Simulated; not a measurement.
**Single-point calculation of C3F8**

System: C3F8.
Method: RKS PBE0-D4/def2-TZVPP.

The geometry comes from this level: PBE0-D4/def2-TZVP.

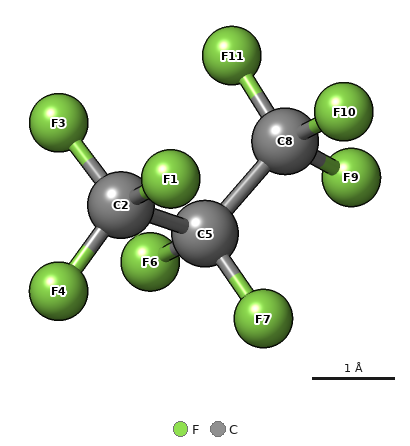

**Figure 1.** The structure as given in the input (ball-and-stick view, seen at a tilt; atoms are numbered from 1 in the order of the input). Bond lengths as drawn: C–C 1.55 Å and C–F 1.33 to 1.34 Å.

### The input
```yaml
crystal:
  periodic: [false, false, false]
  atoms:
    - {symbol: F, position_ang: [0.701469, -1.129037, -1.529187]}
    - {symbol: C, position_ang: [-0.365004, -0.407565, -1.215070]}
    - {symbol: F, position_ang: [-1.352911, -1.221848, -0.872255]}
    - {symbol: F, position_ang: [-0.736382, 0.292736, -2.277483]}
    - {symbol: C, position_ang: [-0.040278, 0.576642, -0.060670]}
    - {symbol: F, position_ang: [-1.139224, 1.297213, 0.188681]}
    - {symbol: F, position_ang: [0.936843, 1.390667, -0.475029]}
    - {symbol: C, position_ang: [0.414653, -0.078465, 1.269977]}
    - {symbol: F, position_ang: [0.653876, 0.879624, 2.154228]}
    - {symbol: F, position_ang: [1.523406, -0.782009, 1.090424]}
    - {symbol: F, position_ang: [-0.531047, -0.875058, 1.747083]}
basis:
  gaussian: {orbitals: def2-TZVPP}
hamiltonian: {xc: pbe0, dispersion: d4}
output: {orbitals: {seedname: orbitals}}
```

Machine: 2 CPU threads and a GPU, shared host.

Launch command:
```bash
dft run in.yaml --threads 2 --pin off --events-out ev --progress --plain --max-ram 22528MiB --backend cuda --devices 0, --max-vram 18GiB
```

### Log
```
Functional definition: PBE0
  name "PBE0"
  cite "Adamo & Barone, J. Chem. Phys. 110, 6158 (1999) doi:10.1063/1.478522"
  cite "Perdew, Burke & Ernzerhof, Phys. Rev. Lett. 77, 3865 (1996) doi:10.1103/PhysRevLett.77.3865"
  parent pbe
  parameter a = 0.25
  parameter kappa = 0.804
  parameter beta = 0.06672455060314922
  exchange = (1 - a)*pbe_x(kappa = kappa, mu = beta*pi^2/3) + a*exact_x
  correlation = pbe_c(beta = beta)
1788 factors; their error is unknown
mean field evaluation 1: about -24828.9870 eV, gradient 5.7e1 eV
mean field evaluation 2: about -24825.1189 eV, gradient 7.9e1 eV
mean field evaluation 4: about -24832.8487 eV, gradient 1.8e0 eV
mean field evaluation 8: about -24832.8511 eV, gradient 3.4e-2 eV
mean field evaluation 16: about -24832.9242 eV, gradient 3.5e-5 eV
mean field -24832.92424161 eV, -912.5931335185 hartree, gradient 3.5e-5 eV, S^2 0.000000; 0 other end points of the search recorded, 0 dependent functions left out
reference -24832.92425933 eV, -912.5931341696 hartree; 45, 45 occupied and 296, 296 virtual orbitals, 1788 factors
Total energy: -24833.15154826 eV, -912.6014868838 hartree
```

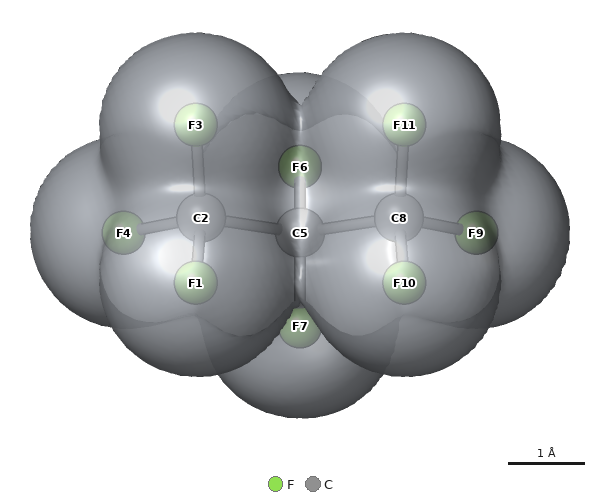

**Figure 2.** Isosurface of the electron density at 0.05 e/Å³ (grey), seen from the side. At this value the surface is in one piece. On the grid the lowest density along these lines, outside the cores, is 2 e/Å³ (C–F, 1.33 Å) and 1.8 e/Å³ (C–C, 1.55 Å).

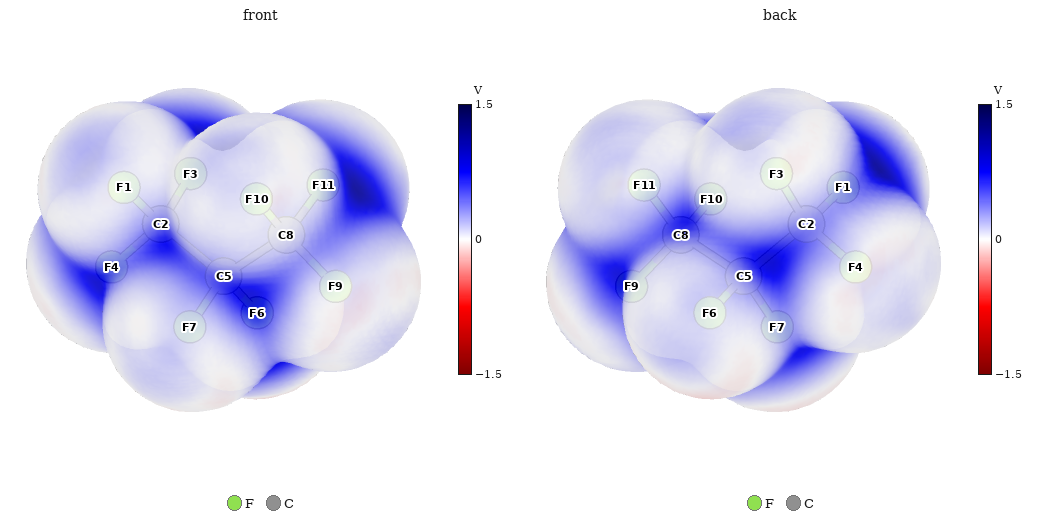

**Figure 3.** The molecular electrostatic potential painted on the density surface at 0.002 e/bohr³, seen at a tilt and from behind; the colour scale runs from red (negative) to blue (positive). A positive charge is drawn to the negative regions and a negative charge to the positive ones.

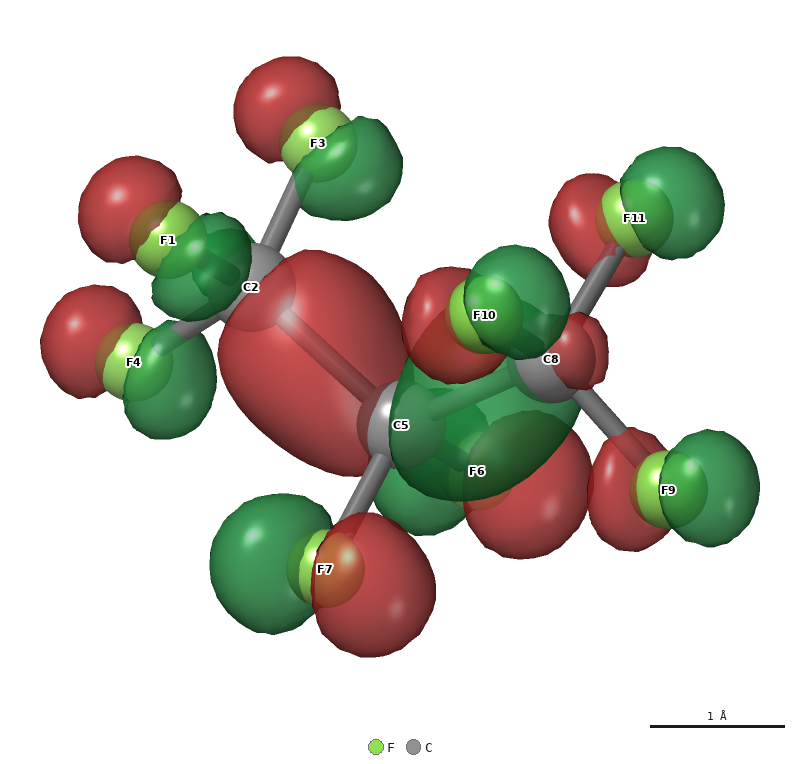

**Figure 4.** The HOMO at ±0.15 Å⁻³ᐟ² (green and red are the two phases), seen at an oblique angle. By Hirshfeld shares it lies mainly on C5 (15 %), F6 (15 %), F7 (15 %), C2 (10 %) and C8 (10 %). Its energy is −10.81 eV.

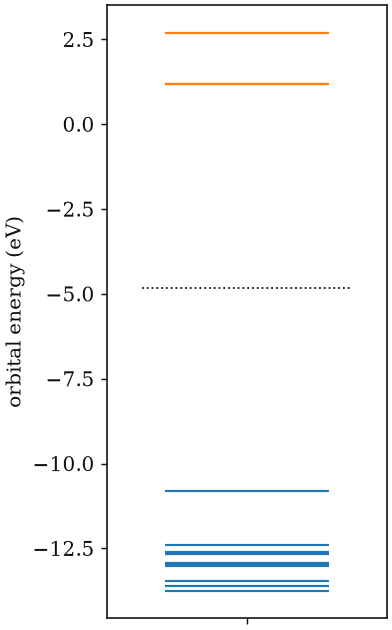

**Figure 5.** Orbital energies near the frontier; the dotted line parts filled from empty levels, and levels within 0.02 eV of each other stand side by side. Highest filled −10.81 eV, lowest empty 1.18 eV, 11.99 eV apart.

### Results in brief

- outcome: converged
- total energy: −24833.1515 eV
- mean-field energy: −24832.9243 eV
- dispersion energy: −0.2273 eV
- SCF solution under orbital rotations: stable
- HOMO: −10.81 eV
- LUMO: 1.18 eV
- wall time: 5.5 s (CPU time 4.6 s)
- peak memory: 0.87 GiB

Hardware used: one NVIDIA H100 GPU, with 2 threads of AMD EPYC 7R13. The machine and GPU were shared with other jobs. The program was a development build.
